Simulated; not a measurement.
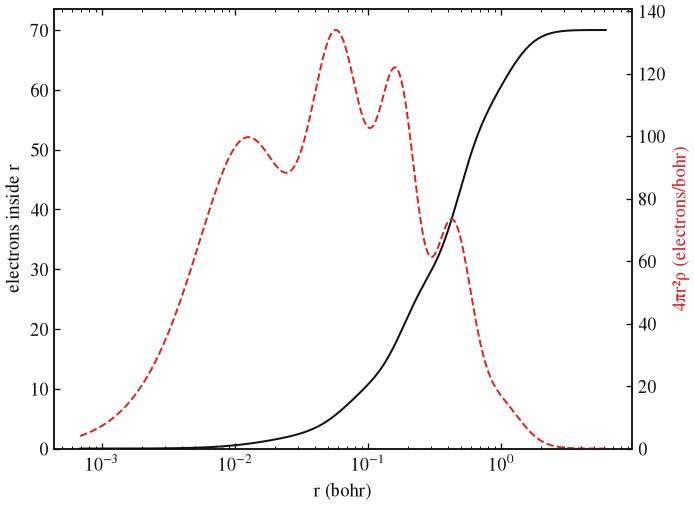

System: the tantalum ion Ta³⁺, configuration [Xe] 4f14 5d2. All numbers are computed, not measured: scalar-relativistic Kohn-Sham, PBEsol, spin-unpolarised, spherical densities, point nucleus (the in-house radial solver).

The plot shows the number of electrons inside radius r (solid) and the radial density 4πr²ρ (dashed).

**Read the plot.**

The count levels off at 70 electrons. Half of them lie within 0.381 bohr, 90 % within 1.17 bohr and 99 % within 2.25 bohr. The radial density has minima at 0.0243, 0.104 and 0.302 bohr, where the count stands at 1.9, 11.0 and 29.9; these part the shells that the density resolves.

Run time: the run behind this took 0.12 s of wall time on one thread (processor not recorded).
